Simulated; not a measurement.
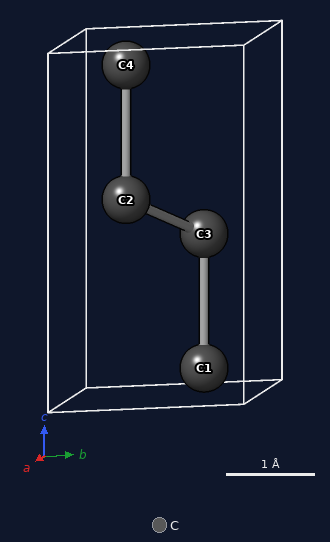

Fig. 1: The structure as given in the input (ball-and-stick view of the cell of the calculation, seen slightly off an axis; atoms are numbered from 1 in the order of the input).

# C: geometry relaxation

- system: C (P6₃/mmc, 4 atoms in the cell)
- method: DFT PBE, scalar-relativistic, plane waves, PAW, PAW set soft_1, no spin polarisation

The structure derives from an entry of the Crystallography Open Database. Figures and captions count atoms from 1; the log counts them from 0 in places.

Input:
```yaml
crystal:
  lattice:
    - [2.3706106695, 0.0, 0.0]
    - [-1.1853053347, 2.0530090623, 0.0]
    - [0.0, 0.0, 4.1291296641]
  atoms:
    - { symbol: C, position: [0.3333333333, 0.6666666667, 0.0627314063] }
    - { symbol: C, position: [0.6666666667, 0.3333333333, 0.5627314063] }
    - { symbol: C, position: [0.3333333333, 0.6666666667, 0.4372685937] }
    - { symbol: C, position: [0.6666666667, 0.3333333333, 0.9372685937] }
basis:
  ecutwfc: 520.0
kpoints:
  mp_grid: { grid: [12, 12, 6] }
hamiltonian:
  xc: pbe
  pseudopotentials: { kind: paw, paw: { folder: soft_1 } }
scf:
  occupations: { method: gaussian, width: 0.05 }
output:
  forces: true
  stress: true
  eigenvalues: true
  write_density: true
  write_potential: true
  elf: true
  volumetric_format: npy
relax:
  adjacent_minimum: "off"
  f_tol: 0.01
  max_steps: 30
```

Machine: 1 thread of Intel Xeon (Granite Rapids), 64 GiB of memory available, shared host.

Run as:
```bash
dft run input.yaml --threads 1 --pin off --max-ram 2048MiB --backend cpu --events-out ev --progress --plain --runs-dir out
```

Log:
```
Warning: output.stress: scf.convergence.dr2_threshold = 1e-7 eV (the SCF's general default) is looser than the 4e-10 eV advised for a printed stress (1e-10 eV for each atom of the cell: 4). What an SCF threshold leaves in a stress goes as its square root, and in the free energy as the threshold itself, and one threshold admits the most on a small cell: of the crystals measured, under no hybrid functional and no lock of the moments, on runs that ended without the residual-converged pass, on stresses that held no estimate of that error, the worst erred by over 100 MPa in a component at 1e-7 eV an atom and by under 5 at 1e-10. Every solve of this run answers to scf.convergence.dr2_threshold, and the tensor of one is reported: a single SCF on the reported geometry and on this run's grids (its basis.xc_grid and basis.ecutrho_ratio typed), with scf.convergence.dr2_threshold at 4e-10 eV or tighter, prints it and tightens no other solve. Else set scf.convergence.dr2_threshold to 4e-10 eV or tighter. The threshold is an SCF's pass mark: one that does not reach it within its budget of iterations ends unconverged, or closes short of it on a stop that the run arms, and scf.convergence.dr2_threshold's page says what that costs each kind of run
Engine: dft, x86_64-unknown-linux-gnu
Pseudopotentials: kind: paw
Pseudopotential: C, paw, valence charge 4, recommended cutoff 420 eV (normal), [file]
Functional definition: PBE
  parameter kappa = 0.804
  parameter beta = 0.06672455060314922
  exchange = pbe_x(kappa = kappa, mu = beta*pi^2/3)
  correlation = pbe_c(beta = beta)
Crystal: 4 atoms, lattice volume = 20.096 Å³
Basis set: ecut = 520 eV, 549 PW (Γ), exchange–correlation on 36×36×64 points (8 copies of the dense FFT grid, shifted against one another)
Bands: 12, of which v1, the nominal top of the filled ones, is band 8 counted from 1 (7 counted from 0)
Symmetry: 24 space group operations
Space group: P63/mmc (ITA 194), of the structure as read, at distance tolerance 2.7e-5 Å
k-points: 76 of 864
Non-local potential: C, projectors of the file, l = 0: 2, l = 1: 2, l = 2: 1
PAW form: soft (Blöchl's): semilocal exchange-correlation on the pseudo side does not see the compensation charge
PAW one-centre angular grid: C, 110 points (default); XC on 64 Gauss nodes
Initial density: superposition of atomic densities (chi_scale 0.1, normalization cell)
Initial wavefunctions: pseudopotential atomic-orbital guess
Functional: x = pbe(κ = 0.804, μ = 0.2195149727645171), c = pbe(β = 0.06672455060314922)
SCF iter   1: F=—  HF=-1004.044754 eV  |F-HF|=—  |Δ(HF+E_count)|=         —  Δρ=1.71e-1  dr2=4.09e0  ethr=3.10e-3  ⟨swp⟩=5.5  Hψ=5116  notcnv=0
preconditioner: auto → none  [insulator: Δε(μ)=4.393 eV  Ē_g=18.554 eV  σ=0.050 eV  W_gap=1.00  n_scr=2 (ndim 8)  ℏωp=33.1 eV  f_vac=0.000  D(μ)=0.00/eV (n_scr^D=0)  ε∞_Penn≈4.2]
SCF iter   2: F=—  HF=-1002.606997 eV  |F-HF|=—  |Δ(HF+E_count)|=    1.44e0  Δρ=6.59e-2  dr2=5.47e-1  ethr=3.10e-3  ⟨swp⟩=2.6  Hψ=2475  notcnv=0
SCF iter   3: F=—  HF=-1002.453976 eV  |F-HF|=—  |Δ(HF+E_count)|=   1.53e-1  Δρ=6.71e-3  dr2=2.77e-3  ethr=3.10e-3  ⟨swp⟩=2.8  Hψ=1790  notcnv=0
SCF iter   4: F=—  HF=-1002.455195 eV  |F-HF|=—  |Δ(HF+E_count)|=   1.22e-3  Δρ=3.50e-4  dr2=9.66e-6  ethr=1.73e-5  ⟨swp⟩=2.2  Hψ=1451  notcnv=0
SCF iter   5: F=—  HF=-1002.455204 eV  |F-HF|=—  |Δ(HF+E_count)|=   9.31e-6  Δρ=3.56e-5  dr2=7.66e-8  ethr=1.56e-8  ⟨swp⟩=11.1  Hψ=7484  notcnv=0
SCF iter   6: F=-1002.455204 eV  HF=-1002.455204 eV  |F-HF|=4.72e-10  |Δ(HF+E_count)|=   9.40e-8  Δρ=4.71e-6  dr2=2.73e-9  ethr=4.79e-10  ⟨swp⟩=5.9  Hψ=5045  notcnv=0
SCF 1 converged in 6 iterations: F = -1002.455204 eV  dr2 = 2.73e-9
  greatest PAW one-centre occupation: 0.670 electrons in one spin orbital (limit 2), on the C atom at site 3 (counted from 0), in its partial waves of l = 0
relax step   1: F+E_penalty+E_count = -1002.45520394 eV  Δ(F+E_penalty+E_count) = +0.000e0 eV  max|allowed force component| = 4.513e-1 eV/Å  Δτ_max = 0.0000 Å  (6 SCF iters, dr2 threshold 2.50e-6 eV, accepted)
Initial density: handed on by an earlier stage of this run
Initial wavefunctions: those handed on with the density
iter 1 solved again at ethr=7.09e-7 eV; its pass at ethr=3.10e-3 eV (dr2=1.13e-4 eV) is discarded
SCF iter   1: F=—  HF=-1002.458648 eV  |F-HF|=—  |Δ(HF+E_count)|=         —  Δρ=1.03e-3  dr2=1.15e-4  ethr=7.09e-7  ⟨swp⟩=1.2  Hψ=3679  notcnv=0
preconditioner: auto → none  [insulator: Δε(μ)=2.690 eV  Ē_g=18.324 eV  σ=0.050 eV  W_gap=1.00  n_scr=2 (ndim 8)  ℏωp=33.1 eV  f_vac=0.000  D(μ)=0.00/eV (n_scr^D=0)  ε∞_Penn≈4.3]
SCF iter   2: F=—  HF=-1002.458616 eV  |F-HF|=—  |Δ(HF+E_count)|=   3.14e-5  Δρ=4.08e-4  dr2=1.51e-5  ethr=7.09e-7  ⟨swp⟩=2.1  Hψ=1427  notcnv=0
SCF iter   3: F=-1002.458613 eV  HF=-1002.458613 eV  |F-HF|=5.82e-8  |Δ(HF+E_count)|=   3.53e-6  Δρ=4.32e-5  dr2=1.23e-7  ethr=7.95e-8  ⟨swp⟩=11.2  Hψ=7246  notcnv=0
SCF 2 converged in 3 iterations: F = -1002.458613 eV  dr2 = 1.23e-7
  greatest PAW one-centre occupation: 0.669 electrons in one spin orbital (limit 2), on the C atom at site 3 (counted from 0), in its partial waves of l = 0
relax step   2: F+E_penalty+E_count = -1002.45861284 eV  Δ(F+E_penalty+E_count) = -3.409e-3 eV  max|allowed force component| = 2.586e-1 eV/Å  Δτ_max = 0.0024 Å  (3 SCF iters, dr2 threshold 1.27e-5 eV, accepted)
SCF iter   1: F=—  HF=-1002.460318 eV  |F-HF|=—  |Δ(HF+E_count)|=         —  Δρ=1.43e-3  dr2=2.17e-4  ethr=1.29e-5  ⟨swp⟩=2.1  Hψ=3042  notcnv=0
preconditioner: auto → none  [insulator: Δε(μ)=2.537 eV  Ē_g=18.324 eV  σ=0.050 eV  W_gap=1.00  n_scr=2 (ndim 8)  ℏωp=33.1 eV  f_vac=0.000  D(μ)=0.00/eV (n_scr^D=0)  ε∞_Penn≈4.3]
SCF iter   2: F=—  HF=-1002.460258 eV  |F-HF|=—  |Δ(HF+E_count)|=   6.01e-5  Δρ=5.68e-4  dr2=2.84e-5  ethr=1.35e-6  ⟨swp⟩=1.0  Hψ=1534  notcnv=0
SCF iter   3: F=-1002.460252 eV  HF=-1002.460252 eV  |F-HF|=1.19e-7  |Δ(HF+E_count)|=   5.93e-6  Δρ=6.01e-5  dr2=2.39e-7  ethr=2.61e-8  ⟨swp⟩=11.5  Hψ=7457  notcnv=0
SCF 3 converged in 3 iterations: F = -1002.460252 eV  dr2 = 2.39e-7
relax step   3: F+E_penalty+E_count = -1002.46025247 eV  Δ(F+E_penalty+E_count) = -1.640e-3 eV  max|allowed force component| = 5.348e-3 eV/Å  Δτ_max = 0.0032 Å  (3 SCF iters, dr2 threshold 4.18e-6 eV, accepted)
iter 1 solved again at ethr=1.50e-9 eV; its pass at ethr=3.10e-3 eV (dr2=2.40e-7 eV) is discarded
SCF iter   1: F=—  HF=-1002.460240 eV  |F-HF|=—  |Δ(HF+E_count)|=         —  Δρ=6.03e-5  dr2=2.40e-7  ethr=1.50e-9  ⟨swp⟩=1.0  Hψ=3651  notcnv=0
preconditioner: auto → none  [insulator: Δε(μ)=2.547 eV  Ē_g=18.326 eV  σ=0.050 eV  W_gap=1.00  n_scr=2 (ndim 8)  ℏωp=33.1 eV  f_vac=0.000  D(μ)=0.00/eV (n_scr^D=0)  ε∞_Penn≈4.3]
SCF iter   2: F=-1002.460252 eV  HF=-1002.460252 eV  |F-HF|=3.29e-8  |Δ(HF+E_count)|=   1.23e-5  Δρ=3.06e-5  dr2=5.97e-8  ethr=6.25e-10  ⟨swp⟩=6.1  Hψ=4794  notcnv=0
SCF 4 converged in 2 iterations: F = -1002.460252 eV  dr2 = 5.97e-8
relax step   4: F+E_penalty+E_count = -1002.46025247 eV  Δ(F+E_penalty+E_count) = -4.951e-9 eV  max|allowed force component| = 5.163e-3 eV/Å  Δτ_max = 0.0000 Å  (2 SCF iters, accepted)
```

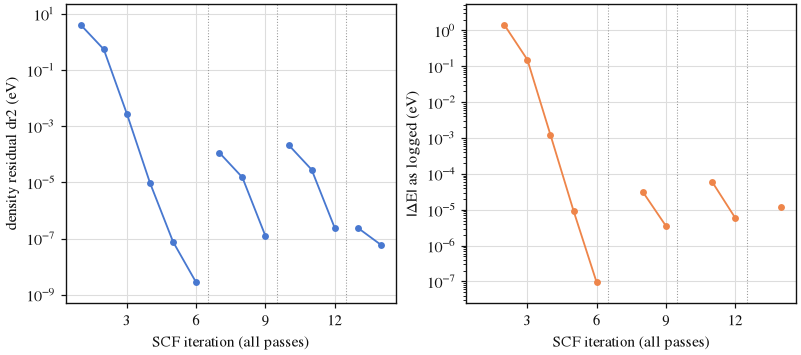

Fig. 2: Convergence of the self-consistent field: density residual dr2 and size of the energy change against the SCF iteration. The dotted lines part the SCF passes of the relaxation: geometry steps, rejected trials and re-solves on a re-selected basis. The passes take 6, 3, 3 and 2 iterations.

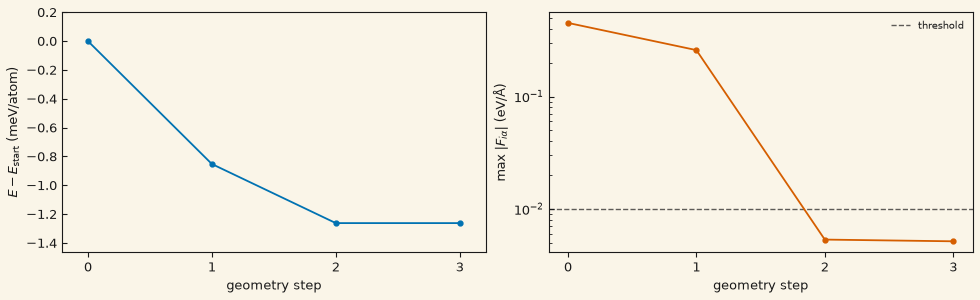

Fig. 3: Progress of the relaxation, step by step (the first geometry is step 0 here and step 1 in the log). After 3 geometry steps the energy has fallen by 1.3 meV per atom. The largest force component goes from 0.45 to 0.0052 eV/Å. The largest moves, 0.006 Å, are those of C1, C2, C3 and C4. The lattice vectors keep their values. Distances before and after: C1–C3 1.547 → 1.535 Å, C1–C4 1.463 → 1.467 Å. The space group stays P6_3/mmc (No. 194). (Atoms are counted from 1 in the order of the input.)

```
SCF converged after 2 iterations
Free energy (F): -1002.460252 eV
Harris-Foulkes:  -1002.460252 eV  (|F-HF|=3.29e-8)
Internal energy: -1002.460252 eV  (E = F + TS)
E sigma→0 (E₀):  -1002.460252 eV
Fermi energy:    17.369556 eV
--- Per-component energies (eV) ---
  E_band       = 94.251986
  E_kinetic    = 376.981234
  E_local      = -203.861290  (includes V_loc(G=0)·N_el)
  E_nonlocal   = 94.165381
  E_hartree    = 50.459869
  E_xc         = -195.171534
  E_vxc        = -241.372127  (∫ρ·V_xc dr)
  E_paw        = -401.424020  (= ΣΔE_a)
  E_vpaw       = -32.580843  (= ΣTr[D̂ρ^β])
  E_aug_tail   = 0.000007  (compensation charges beyond the density's cutoff)
  E_ewald      = -723.609898
  E_smearing   = -0.000000  (= −TS)
  E_closure    = -0.000000  (closes the sum)
  Σ components = -1002.460252   (vs F -1002.460252, Δ=0.00e0)
--- Forces (eV/Å), atoms counted from 1 ---
  atom   1  C      0.00000000    -0.00000000    -0.00516288
  atom   2  C     -0.00000000     0.00000000    -0.00516288
  atom   3  C      0.00000000    -0.00000000     0.00516288
  atom   4  C     -0.00000000     0.00000000     0.00516288
  max |Σ_I F_I| component: 1.85e-17 eV/Å
--- Stress (GPa, compression-positive) ---
       94.751402      -0.000000       0.000000
       -0.000000      94.751402       0.000000
        0.000000       0.000000      22.160350
  P = ⅓ Tr σ = 70.5544 GPa (705.544 kbar)
--- Band table (eV; the first three rows and the last of 76) ---
  k-point 0: bands = ["-7.5700", "-1.9296", "0.7584", "13.0596", "13.0596", "15.0829", "16.0960", "16.0960", "20.4561", "21.7049", "21.7049", "26.3267"]
  k-point 1: bands = ["-7.3795", "-3.0356", "2.2008", "13.2069", "13.2069", "13.5463", "15.7874", "15.7874", "21.6629", "22.0571", "22.0571", "25.9841"]
  k-point 2: bands = ["-6.8103", "-4.5833", "4.7436", "10.6769", "13.6340", "13.6340", "15.0765", "15.0765", "22.9224", "22.9224", "23.5677", "25.1139"]
  k-point 75: bands = ["1.8831", "1.8831", "2.5108", "2.5108", "5.1310", "5.1310", "10.8409", "10.8409", "23.5949", "23.5949", "24.6675", "24.6675"]
--- Relaxed structure (4 steps of the walk, 4 accepted, 0 SCFs on fresh bases) ---
  F+E_penalty+E_count = -1002.46025247 eV   max|allowed force component| = 5.163e-3 eV/Å
  atoms:
    - { symbol: C, position: [0.33333333333333326, 0.6666666666666665, 0.06409124183022151] }
    - { symbol: C, position: [0.6666666666666665, 0.33333333333333326, 0.5640912418302213] }
    - { symbol: C, position: [0.33333333333333326, 0.6666666666666665, 0.43590875816977837] }
    - { symbol: C, position: [0.6666666666666665, 0.33333333333333326, 0.9359087581697783] }
```

Trajectory as extended XYZ (Å, eV, eV/Å), 4 frames, from step=1 to step=4:
```
4
Lattice="2.3706 0.0000 0.0000 -1.1853 2.0530 0.0000 0.0000 0.0000 4.1291" Properties=species:S:1:pos:R:3:forces:R:3 step=1 energy=-1002.45520
C     0.0000    1.3687    0.2590    0.0000   0.0000   0.4513
C     1.1853    0.6843    2.3236    0.0000   0.0000   0.4513
C     0.0000    1.3687    1.8055    0.0000   0.0000  -0.4513
C     1.1853    0.6843    3.8701    0.0000   0.0000  -0.4513
4
Lattice="2.3706 0.0000 0.0000 -1.1853 2.0530 0.0000 0.0000 0.0000 4.1291" Properties=species:S:1:pos:R:3:forces:R:3 step=2 energy=-1002.45861
C     0.0000    1.3687    0.2614    0.0000   0.0000   0.2586
C     1.1853    0.6843    2.3260    0.0000   0.0000   0.2586
C     0.0000    1.3687    1.8031    0.0000   0.0000  -0.2586
C     1.1853    0.6843    3.8677    0.0000   0.0000  -0.2586
4
Lattice="2.3706 0.0000 0.0000 -1.1853 2.0530 0.0000 0.0000 0.0000 4.1291" Properties=species:S:1:pos:R:3:forces:R:3 step=3 energy=-1002.46025
C     0.0000    1.3687    0.2646    0.0000   0.0000  -0.0053
C     1.1853    0.6843    2.3292    0.0000   0.0000  -0.0053
C     0.0000    1.3687    1.7999    0.0000   0.0000   0.0053
C     1.1853    0.6843    3.8645    0.0000   0.0000   0.0053
4
Lattice="2.3706 0.0000 0.0000 -1.1853 2.0530 0.0000 0.0000 0.0000 4.1291" Properties=species:S:1:pos:R:3:forces:R:3 step=4 energy=-1002.46025
C     0.0000    1.3687    0.2646    0.0000   0.0000  -0.0052
C     1.1853    0.6843    2.3292    0.0000   0.0000  -0.0052
C     0.0000    1.3687    1.7999    0.0000   0.0000   0.0052
C     1.1853    0.6843    3.8645    0.0000   0.0000   0.0052
```

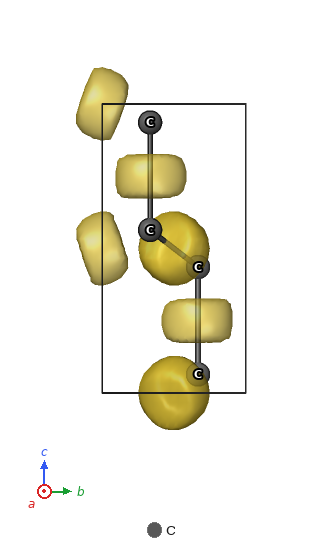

Fig. 4: Isosurface of the electron localisation function at 0.7 (yellow), seen along the a axis. Core shells and regions of very low density are left out. Sticks mark near contacts. The outline is the cell set on symmetry axes. Values along the shortest contacts: C–C (1.47 Å): the ELF peaks at about 0.95 between the atoms, which marks a shared electron pair. C–C (1.54 Å): the ELF peaks at about 0.95 between the atoms (localised, shared-pair bonding). The fields are those of the smooth PAW valence density.

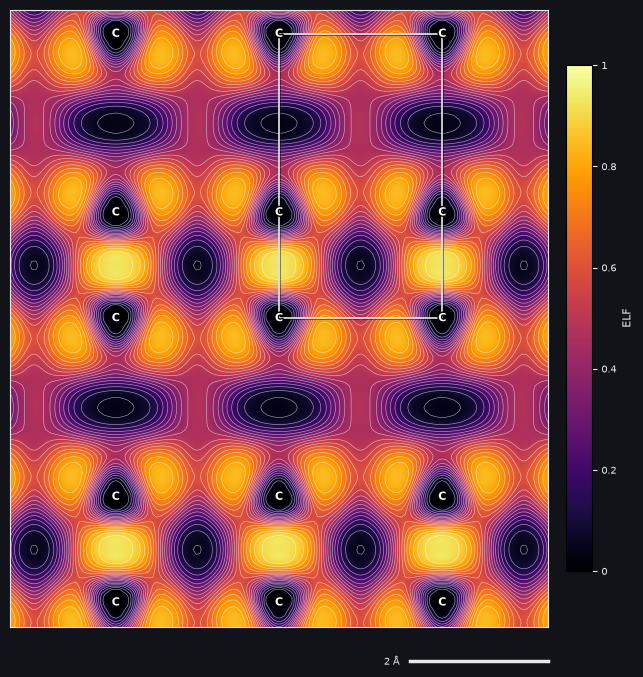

Fig. 5: Electron localisation function on the (100) plane of the conventional cell. The section cuts through C sites. C–C (1.54 Å): the ELF peaks at about 0.95 between the atoms (localised, shared-pair bonding).

Summary:

```tsv
quantity	value
outcome	converged
space group (tolerance 0.01 Å)	P6₃/mmc (194)
electrons treated	16
free energy	−1002.4603 eV
Fermi energy	17.370 eV
gap on the k-point mesh	2.55 eV
pressure	70.55 GPa
final volume	20.10 Å³
largest force (length of the vector) at the end	0.005 eV/Å
final cell	a = 2.371 Å, b = 2.371 Å, c = 4.129 Å, α = 90.00°, β = 90.00°, γ = 120.00°
wall time	2.8 s
peak memory	0.34 GiB
```

Remarks:

The program warns: the SCF threshold is looser than advised for the printed stress.
